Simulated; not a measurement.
# C5H11F2Ga: single points with varied inputs

Aim: run C5H11F2Ga under a spread of inputs, and see what each costs and gives.

Method: the settings change from run to run; program: unnamed code, Gaussian basis.

## (1) The geometry

The geometry comes from an earlier relaxation with PBE0-D4 in a triple-zeta def2 set; it is a stationary point, not always the lowest conformer.

SMILES `CC(C)(C)[CH2][Ga]([F])[F]`, 19 atoms, charge 0, spin multiplicity 1.

Atoms are counted from 1 here; the program's logs count them from 0.

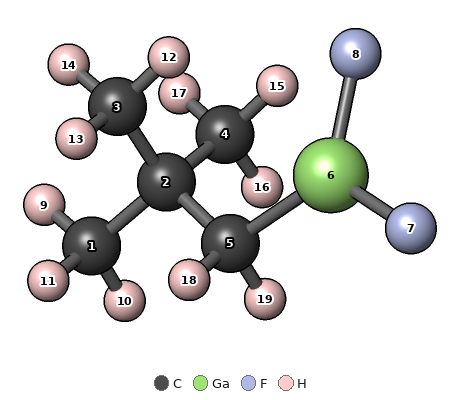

The structure; carbon dark grey, gallium green, fluorine light blue, hydrogen pink; atoms are numbered from 1 in the order of the file.

Coordinates:

```csv
atom,x (Å),y (Å),z (Å)
C1,-0.8260,-1.7319,0.2359
C2,-0.1029,-0.3857,0.1930
C3,1.4047,-0.6182,0.2393
C4,-0.5284,0.4566,1.3924
C5,-0.4836,0.3246,-1.1094
Ga6,0.3452,2.0687,-1.3737
F7,0.1151,3.0570,-2.7991
F8,1.4171,2.8894,-0.2551
H9,-0.5822,-2.2739,1.1536
H10,-1.9105,-1.5969,0.2033
H11,-0.5390,-2.3600,-0.6118
H12,1.9535,0.3287,0.2565
H13,1.7407,-1.1976,-0.6256
H14,1.6840,-1.1723,1.1390
H15,0.0025,1.4135,1.4161
H16,-1.6034,0.6576,1.3709
H17,-0.3064,-0.0627,2.3281
H18,-0.2145,-0.2800,-1.9822
H19,-1.5658,0.4829,-1.1711
```

## (2) HSE06/cc-pVDZ

This run has D4 dispersion.

in.yaml

```yaml
crystal:
  periodic: [false, false, false]
  atoms:
    - {symbol: C, position_ang: [-0.826037, -1.731906, 0.235876]}
    - {symbol: C, position_ang: [-0.102917, -0.385691, 0.193043]}
    - {symbol: C, position_ang: [1.404675, -0.618242, 0.239331]}
    - {symbol: C, position_ang: [-0.528352, 0.456645, 1.392419]}
    - {symbol: C, position_ang: [-0.483621, 0.324628, -1.109387]}
    - {symbol: Ga, position_ang: [0.345228, 2.068731, -1.373725]}
    - {symbol: F, position_ang: [0.115114, 3.056993, -2.799143]}
    - {symbol: F, position_ang: [1.417108, 2.889416, -0.255073]}
    - {symbol: H, position_ang: [-0.582210, -2.273864, 1.153566]}
    - {symbol: H, position_ang: [-1.910512, -1.596930, 0.203313]}
    - {symbol: H, position_ang: [-0.539049, -2.360001, -0.611803]}
    - {symbol: H, position_ang: [1.953548, 0.328734, 0.256528]}
    - {symbol: H, position_ang: [1.740696, -1.197558, -0.625628]}
    - {symbol: H, position_ang: [1.684049, -1.172271, 1.139016]}
    - {symbol: H, position_ang: [0.002460, 1.413480, 1.416058]}
    - {symbol: H, position_ang: [-1.603423, 0.657616, 1.370852]}
    - {symbol: H, position_ang: [-0.306386, -0.062677, 2.328107]}
    - {symbol: H, position_ang: [-0.214495, -0.280028, -1.982210]}
    - {symbol: H, position_ang: [-1.565848, 0.482926, -1.171132]}
basis:
  gaussian: {orbitals: cc-pVDZ}
hamiltonian: {xc: {name: HSE06}, dispersion: d4}
output: {forces: true}
```

Run with:

```sh
$ dft run in.yaml --threads 4 --pin off --events-out ev --progress --plain --max-ram 66560MiB --backend cpu
```

The program printed:

```text
Functional definition: HSE06
  name "HSE06"
  cite "Heyd, Scuseria & Ernzerhof, J. Chem. Phys. 118, 8207 (2003) doi:10.1063/1.1564060"
  cite "Krukau, Vydrov, Izmaylov & Scuseria, J. Chem. Phys. 125, 224106 (2006) doi:10.1063/1.2404663"
  cite "Heyd & Scuseria, J. Chem. Phys. 120, 7274 (2004) doi:10.1063/1.1668634"
  cite "Ernzerhof & Perdew, J. Chem. Phys. 109, 3313 (1998) doi:10.1063/1.476928"
  cite "Perdew, Burke & Ernzerhof, Phys. Rev. Lett. 77, 3865 (1996) doi:10.1103/PhysRevLett.77.3865"
  parent pbe
  parameter a = 0.25
  parameter omega = 0.11/bohr
  # The whole range is PBE's own exchange, as in plane waves. The composition of these papers is wPBEh.
  exchange = pbe_x - a*pbe_x_sr(omega) + a*exact_x_sr(omega)
  correlation = pbe_c
1713 factors; integrals over basis functions are off by at most 1.3e-3 eV
144 factors; integrals over basis functions are off by at most 2.4e-7 eV
mean field evaluation 1: about -63144.4636 eV, gradient 8.1e1 eV
mean field evaluation 2: about -63129.5212 eV, gradient 1.2e2 eV
mean field evaluation 4: about -63159.2065 eV, gradient 4.5e0 eV
mean field evaluation 8: about -63159.5889 eV, gradient 3.4e-1 eV
mean field evaluation 16: about -63159.5896 eV, gradient 1.5e-4 eV
mean field -63159.58957780 eV, -2321.0721058768 hartree, gradient 5.7e-5 eV, S^2 0.000000; 0 other end points of the search recorded, 0 dependent functions left out
the calculation of the forces begins
reference -63159.58962836 eV, -2321.0721077349 hartree; 45, 45 occupied and 135, 135 virtual orbitals, 1713 factors
Total energy: -63159.97710936 eV, -2321.0863473989 hartree
Atom 0 at    -0.826037    -1.731906     0.235876 Å, force     0.085564     0.171534    -0.017796 eV/Å
Atom 1 at    -0.102917    -0.385691     0.193043 Å, force     0.012626    -0.012098     0.032531 eV/Å
Atom 2 at     1.404675    -0.618242     0.239331 Å, force    -0.164806     0.042657    -0.018566 eV/Å
Atom 3 at    -0.528352     0.456645     1.392419 Å, force     0.049847    -0.074781    -0.145544 eV/Å
Atom 4 at    -0.483621     0.324628    -1.109387 Å, force     0.144800     0.105454     0.142018 eV/Å
Atom 5 at     0.345228     2.068731    -1.373725 Å, force    -0.192043    -0.407396     0.066235 eV/Å
Atom 6 at     0.115114     3.056993    -2.799143 Å, force    -0.071622     0.247262    -0.381223 eV/Å
Atom 7 at     1.417108     2.889416    -0.255073 Å, force     0.270626     0.155545     0.332572 eV/Å
Atom 8 at    -0.582210    -2.273864     1.153566 Å, force     0.059665    -0.146131     0.237038 eV/Å
Atom 9 at    -1.910512    -1.596930     0.203313 Å, force    -0.287706     0.025267    -0.007449 eV/Å
Atom 10 at    -0.539049    -2.360001    -0.611803 Å, force     0.069789    -0.173510    -0.219698 eV/Å
Atom 11 at     1.953548     0.328734     0.256528 Å, force     0.137254     0.262027    -0.002867 eV/Å
Atom 12 at     1.740696    -1.197558    -0.625628 Å, force     0.098141    -0.152178    -0.222760 eV/Å
Atom 13 at     1.684049    -1.172271     1.139016 Å, force     0.082483    -0.146498     0.235690 eV/Å
Atom 14 at     0.002460     1.413480     1.416058 Å, force     0.143944     0.258676    -0.009948 eV/Å
Atom 15 at    -1.603423     0.657616     1.370852 Å, force    -0.281166     0.058067     0.003114 eV/Å
Atom 16 at    -0.306386    -0.062677     2.328107 Å, force     0.054916    -0.130382     0.252051 eV/Å
Atom 17 at    -0.214495    -0.280028    -1.982210 Å, force     0.074882    -0.144552    -0.247306 eV/Å
Atom 18 at    -1.565848     0.482926    -1.171132 Å, force    -0.287194     0.061038    -0.028091 eV/Å
Dipole moment:    -0.292147    -0.730091     0.203417 e Å
```

Wall time 6 s (4 threads of AMD EPYC 7R13, shared host); peak memory 0.69 GiB.

Largest force 0.460 eV/Å, dipole 3.90 D.

## (3) PBEsol/cc-pVDZ

Set apart from the defaults: D3(BJ) with three-body dispersion, high accuracy.

in.yaml: that of step 2 with these lines changed.

```diff
@@ -24,3 +24,3 @@
   gaussian: {orbitals: cc-pVDZ}
-hamiltonian: {xc: {name: HSE06}, dispersion: d4}
-output: {forces: true}
+hamiltonian: {xc: {name: PBEsol}, dispersion: d3bjatm}
+accuracy: high
```

The command is unchanged.

The program printed:

```text
Functional definition: PBEsol
  name "PBEsol"
  cite "Perdew et al., Phys. Rev. Lett. 100, 136406 (2008) doi:10.1103/PhysRevLett.100.136406"
  cite "Perdew, Burke & Ernzerhof, Phys. Rev. Lett. 77, 3865 (1996) doi:10.1103/PhysRevLett.77.3865"
  parent pbesol
  exchange = pbesol_x
  correlation = pbesol_c
4415 factors; integrals over basis functions are off by at most 4.5e-9 eV
mean field evaluation 1: about -63057.9498 eV, gradient 9.5e1 eV
mean field evaluation 2: about -63009.6692 eV, gradient 1.7e2 eV
mean field evaluation 4: about -63078.7875 eV, gradient 1.2e1 eV
mean field evaluation 8: about -63079.0620 eV, gradient 1.2e0 eV
mean field evaluation 16: about -63079.0646 eV, gradient 7.4e-5 eV
mean field -63079.06455222 eV, -2318.1128657686 hartree, gradient 4.7e-8 eV, S^2 0.000000; 0 other end points of the search recorded, 0 dependent functions left out
reference -63079.06455737 eV, -2318.1128659576 hartree; 45, 45 occupied and 135, 135 virtual orbitals, 4415 factors
Total energy: -63079.26056338 eV, -2318.1200690458 hartree
```

Run time: 12 s. Hardware: 4 threads of AMD EPYC 7R13, shared host; peak memory 1.1 GiB.

## (4) BLYP/x2c-TZVPPall

This run has D3(BJ) with three-body dispersion.

in.yaml: that of step 3 with these lines changed.

```diff
@@ -23,4 +23,3 @@
 basis:
-  gaussian: {orbitals: cc-pVDZ}
-hamiltonian: {xc: {name: PBEsol}, dispersion: d3bjatm}
-accuracy: high
+  gaussian: {orbitals: x2c-TZVPPall}
+hamiltonian: {xc: {name: BLYP}, dispersion: d3bjatm}
```

Run with:

```sh
$ dft run in.yaml --threads 4 --pin off --events-out ev --progress --plain --max-ram 66560MiB --backend cuda --devices 0, --max-vram 37GiB
```

The program printed:

```text
Functional definition: BLYP
  name "BLYP"
  cite "Becke, Phys. Rev. A 38, 3098 (1988) doi:10.1103/PhysRevA.38.3098"
  cite "Lee, Yang & Parr, Phys. Rev. B 37, 785 (1988) doi:10.1103/PhysRevB.37.785"
  parameter beta = 0.0042
  parameter a = 0.04918
  parameter b = 0.132
  parameter c = 0.2533
  parameter d = 0.349
  exchange = b88_x(beta = beta)
  correlation = lyp_c(a = a, b = b, c = c, d = d)
2223 factors; their error is unknown
mean field evaluation 1: about -63674.9378 eV, gradient 1.3e2 eV
mean field evaluation 2: about -63497.9408 eV, gradient 2.8e2 eV
mean field evaluation 4: about -63706.1327 eV, gradient 2.6e1 eV
mean field evaluation 8: about -63707.2731 eV, gradient 5.8e-1 eV
mean field evaluation 16: about -63707.2157 eV, gradient 3.0e-3 eV
mean field -63707.21569244 eV, -2341.1969943953 hartree, gradient 8.2e-5 eV, S^2 0.000000; 0 other end points of the search recorded, 0 dependent functions left out
reference -63707.21615888 eV, -2341.1970115368 hartree; 45, 45 occupied and 374, 374 virtual orbitals, 2223 factors
Total energy: -63708.22092895 eV, -2341.2339361556 hartree
Relativity: scalar
```

It took 4.2 s on 1 × H100 (card shared with other runs) with 4 threads of AMD EPYC 7R13, shared host; peak host memory 0.91 GiB.

## (5) B3LYP/6-31G

This run has coordinates scaled by 0.92, D4 dispersion.

in.yaml

```yaml
crystal:
  periodic: [false, false, false]
  atoms:
    - {symbol: C, position_ang: [-0.759954, -1.593354, 0.217006]}
    - {symbol: C, position_ang: [-0.094684, -0.354836, 0.177600]}
    - {symbol: C, position_ang: [1.292301, -0.568783, 0.220185]}
    - {symbol: C, position_ang: [-0.486084, 0.420113, 1.281025]}
    - {symbol: C, position_ang: [-0.444931, 0.298658, -1.020636]}
    - {symbol: Ga, position_ang: [0.317610, 1.903233, -1.263827]}
    - {symbol: F, position_ang: [0.105905, 2.812434, -2.575211]}
    - {symbol: F, position_ang: [1.303739, 2.658263, -0.234667]}
    - {symbol: H, position_ang: [-0.535633, -2.091955, 1.061280]}
    - {symbol: H, position_ang: [-1.757671, -1.469176, 0.187048]}
    - {symbol: H, position_ang: [-0.495925, -2.171201, -0.562859]}
    - {symbol: H, position_ang: [1.797264, 0.302435, 0.236006]}
    - {symbol: H, position_ang: [1.601440, -1.101753, -0.575578]}
    - {symbol: H, position_ang: [1.549325, -1.078490, 1.047895]}
    - {symbol: H, position_ang: [0.002263, 1.300402, 1.302773]}
    - {symbol: H, position_ang: [-1.475149, 0.605006, 1.261184]}
    - {symbol: H, position_ang: [-0.281875, -0.057663, 2.141859]}
    - {symbol: H, position_ang: [-0.197335, -0.257626, -1.823633]}
    - {symbol: H, position_ang: [-1.440580, 0.444292, -1.077442]}
basis:
  gaussian: {orbitals: 6-31G}
hamiltonian: {xc: {name: B3LYP}, dispersion: d4}
output: {forces: true}
```

Run with:

```sh
$ dft run in.yaml --threads 4 --pin off --events-out ev --progress --plain --max-ram 66560MiB --backend cpu
```

The program printed:

```text
Functional definition: B3LYP
  name "B3LYP"
  cite "Stephens, Devlin, Chabalowski & Frisch, J. Phys. Chem. 98, 11623 (1994) doi:10.1021/j100096a001"
  cite "Becke, Phys. Rev. A 38, 3098 (1988) doi:10.1103/PhysRevA.38.3098"
  cite "Lee, Yang & Parr, Phys. Rev. B 37, 785 (1988) doi:10.1103/PhysRevB.37.785"
  cite "Vosko, Wilk & Nusair, Can. J. Phys. 58, 1200 (1980) doi:10.1139/p80-159"
  parameter a0 = 0.2
  parameter ax = 0.72
  parameter ac = 0.81
  exchange = (1 - a0 - ax)*slater_x + ax*b88_x + a0*exact_x
  correlation = (1 - ac)*vwn_rpa_c + ac*lyp_c
1403 factors; integrals over basis functions are off by at most 1.9e-4 eV
mean field evaluation 1: about -63146.7077 eV, gradient 9.3e1 eV
mean field evaluation 2: about -63132.7798 eV, gradient 1.3e2 eV
mean field evaluation 4: about -63164.7534 eV, gradient 4.3e0 eV
mean field evaluation 8: about -63165.0448 eV, gradient 1.8e-1 eV
mean field evaluation 16: about -63165.0451 eV, gradient 7.3e-5 eV
mean field -63165.04508552 eV, -2321.2725920876 hartree, gradient 7.3e-5 eV, S^2 0.000000; 0 other end points of the search recorded, 0 dependent functions left out
the calculation of the forces begins
reference -63165.04538456 eV, -2321.2726030771 hartree; 45, 45 occupied and 69, 69 virtual orbitals, 1403 factors
Total energy: -63165.89595582 eV, -2321.3038609945 hartree
Atom 0 at    -0.759954    -1.593354     0.217006 Å, force    -0.649618    -1.273023     0.092445 eV/Å
Atom 1 at    -0.094684    -0.354836     0.177600 Å, force    -0.088558     0.066937    -0.211125 eV/Å
Atom 2 at     1.292301    -0.568783     0.220185 Å, force     1.504203    -0.211408     0.032124 eV/Å
Atom 3 at    -0.486084     0.420113     1.281025 Å, force    -0.419681     0.860448     1.180099 eV/Å
Atom 4 at    -0.444931     0.298658    -1.020636 Å, force     0.063825     1.373516    -1.151566 eV/Å
Atom 5 at     0.317610     1.903233    -1.263827 Å, force    -1.649277    -3.492788     0.566626 eV/Å
Atom 6 at     0.105905     2.812434    -2.575211 Å, force    -0.886904     3.809046    -5.499412 eV/Å
Atom 7 at     1.303739     2.658263    -0.234667 Å, force     4.091828     3.124834     4.272131 eV/Å
Atom 8 at    -0.535633    -2.091955     1.061280 Å, force     0.777860    -2.122899     3.295438 eV/Å
Atom 9 at    -1.757671    -1.469176     0.187048 Å, force    -3.973079     0.327173    -0.111975 eV/Å
Atom 10 at    -0.495925    -2.171201    -0.562859 Å, force     0.944398    -2.408714    -3.034392 eV/Å
Atom 11 at     1.797264     0.302435     0.236006 Å, force     2.124954     3.290321     0.072434 eV/Å
Atom 12 at     1.601440    -1.101753    -0.575578 Å, force     1.375702    -2.109298    -3.088857 eV/Å
Atom 13 at     1.549325    -1.078490     1.047895 Å, force     1.198602    -2.006177     3.229915 eV/Å
Atom 14 at     0.002263     1.300402     1.302773 Å, force     1.808300     3.463136     0.249293 eV/Å
Atom 15 at    -1.475149     0.605006     1.261184 Å, force    -3.901076     0.812134     0.063826 eV/Å
Atom 16 at    -0.281875    -0.057663     2.141859 Å, force     0.745174    -1.743692     3.506362 eV/Å
Atom 17 at    -0.197335    -0.257626    -1.823633 Å, force     0.852908    -2.226597    -3.163388 eV/Å
Atom 18 at    -1.440580     0.444292    -1.077442 Å, force    -3.919562     0.467050    -0.299978 eV/Å
Dipole moment:    -0.280186    -0.690469     0.185902 e Å
```

Run time: 3.7 s. Hardware: 4 threads of AMD EPYC 7R13, shared host; peak memory 0.36 GiB.

Largest force 6.748 eV/Å, dipole 3.69 D.

## (6) BHLYP/aug-cc-pVDZ

Set apart from the defaults: charge +1, multiplicity 2, density fitting with cc-pVTZ-jkfit.

in.yaml

```yaml
crystal:
  periodic: [false, false, false]
  atoms:
    - {symbol: C, position_ang: [-0.826037, -1.731906, 0.235876]}
    - {symbol: C, position_ang: [-0.102917, -0.385691, 0.193043]}
    - {symbol: C, position_ang: [1.404675, -0.618242, 0.239331]}
    - {symbol: C, position_ang: [-0.528352, 0.456645, 1.392419]}
    - {symbol: C, position_ang: [-0.483621, 0.324628, -1.109387]}
    - {symbol: Ga, position_ang: [0.345228, 2.068731, -1.373725]}
    - {symbol: F, position_ang: [0.115114, 3.056993, -2.799143]}
    - {symbol: F, position_ang: [1.417108, 2.889416, -0.255073]}
    - {symbol: H, position_ang: [-0.582210, -2.273864, 1.153566]}
    - {symbol: H, position_ang: [-1.910512, -1.596930, 0.203313]}
    - {symbol: H, position_ang: [-0.539049, -2.360001, -0.611803]}
    - {symbol: H, position_ang: [1.953548, 0.328734, 0.256528]}
    - {symbol: H, position_ang: [1.740696, -1.197558, -0.625628]}
    - {symbol: H, position_ang: [1.684049, -1.172271, 1.139016]}
    - {symbol: H, position_ang: [0.002460, 1.413480, 1.416058]}
    - {symbol: H, position_ang: [-1.603423, 0.657616, 1.370852]}
    - {symbol: H, position_ang: [-0.306386, -0.062677, 2.328107]}
    - {symbol: H, position_ang: [-0.214495, -0.280028, -1.982210]}
    - {symbol: H, position_ang: [-1.565848, 0.482926, -1.171132]}
basis:
  gaussian: {orbitals: aug-cc-pVDZ, fitting: {mean_field: cc-pVTZ-jkfit}}
total_charge: 1
magnetization: {spin_polarized: true, initial_magnetization: 1}
hamiltonian: {xc: {name: BHLYP}}
output: {forces: true}
```

Run with:

```sh
$ dft run in.yaml --threads 4 --pin off --events-out ev --progress --plain --max-ram 66560MiB --backend cuda --devices 0, --max-vram 37GiB
```

The program printed:

```text
Functional definition: BHLYP
  name "BHLYP"
  cite "Becke, J. Chem. Phys. 98, 1372 (1993) doi:10.1063/1.464304"
  cite "Becke, Phys. Rev. A 38, 3098 (1988) doi:10.1103/PhysRevA.38.3098"
  cite "Lee, Yang & Parr, Phys. Rev. B 37, 785 (1988) doi:10.1103/PhysRevB.37.785"
  parameter a = 0.5
  exchange = (1 - a)*b88_x + a*exact_x
  correlation = lyp_c
1090 factors; integrals over basis functions are off by at most 2.8e-1 eV
mean field evaluation 1: about -63142.8922 eV, gradient 6.8e1 eV
mean field evaluation 2: about -63135.9579 eV, gradient 8.2e1 eV
mean field evaluation 4: about -63162.5704 eV, gradient 3.5e0 eV
mean field evaluation 8: about -63162.6484 eV, gradient 2.4e-1 eV
mean field evaluation 16: about -63162.6548 eV, gradient 1.2e-2 eV
mean field evaluation 32: about -63162.6364 eV, gradient 1.6e0 eV
mean field -63162.65479835 eV, -2321.1847506543 hartree, gradient 3.6e-5 eV, S^2 0.757468; 6 other end points of the search recorded, 0 dependent functions left out
the calculation of the forces begins
reference -63162.65506153 eV, -2321.1847603261 hartree; 45, 44 occupied and 251, 252 virtual orbitals, 1090 factors
Total energy: -63162.65506153 eV, -2321.1847603261 hartree
Atom 0 at    -0.826037    -1.731906     0.235876 Å, force    -1.981451    -2.101965    -1.372827 eV/Å
Atom 1 at    -0.102917    -0.385691     0.193043 Å, force     2.558596     4.046342     0.543966 eV/Å
Atom 2 at     1.404675    -0.618242     0.239331 Å, force     0.262988    -0.667979    -0.033281 eV/Å
Atom 3 at    -0.528352     0.456645     1.392419 Å, force    -0.520389    -0.247417     0.420599 eV/Å
Atom 4 at    -0.483621     0.324628    -1.109387 Å, force    -1.918214    -4.144181     0.700100 eV/Å
Atom 5 at     0.345228     2.068731    -1.373725 Å, force     1.356231     2.872818    -0.460881 eV/Å
Atom 6 at     0.115114     3.056993    -2.799143 Å, force    -0.193907    -0.952034     0.616947 eV/Å
Atom 7 at     1.417108     2.889416    -0.255073 Å, force    -0.632964    -0.901636    -0.237874 eV/Å
Atom 8 at    -0.582210    -2.273864     1.153566 Å, force     0.445107     0.593048     0.193550 eV/Å
Atom 9 at    -1.910512    -1.596930     0.203313 Å, force     0.166590     0.049483     0.004075 eV/Å
Atom 10 at    -0.539049    -2.360001    -0.611803 Å, force     0.002555     0.141735     0.101776 eV/Å
Atom 11 at     1.953548     0.328734     0.256528 Å, force    -0.101188    -0.036981     0.094296 eV/Å
Atom 12 at     1.740696    -1.197558    -0.625628 Å, force     0.028321     0.039313     0.091453 eV/Å
Atom 13 at     1.684049    -1.172271     1.139016 Å, force    -0.026074     0.115042    -0.114816 eV/Å
Atom 14 at     0.002460     1.413480     1.416058 Å, force     0.065068    -0.122341    -0.005640 eV/Å
Atom 15 at    -1.603423     0.657616     1.370852 Å, force     0.087158     0.010699     0.055294 eV/Å
Atom 16 at    -0.306386    -0.062677     2.328107 Å, force     0.000325     0.102151    -0.129090 eV/Å
Atom 17 at    -0.214495    -0.280028    -1.982210 Å, force     0.394615     0.493077    -0.350971 eV/Å
Atom 18 at    -1.565848     0.482926    -1.171132 Å, force     0.006634     0.710825    -0.116677 eV/Å
Dipole moment:    -0.617542    -1.516495     0.402171 e Å
```

Run time: 9.5 s. Hardware: 1 × H100 (card shared with other runs) with 4 threads of AMD EPYC 7R13, shared host; peak host memory 0.87 GiB.

Largest force 4.818 eV/Å, ⟨S²⟩ 0.757.

(Part 1 of 2 ends here.)
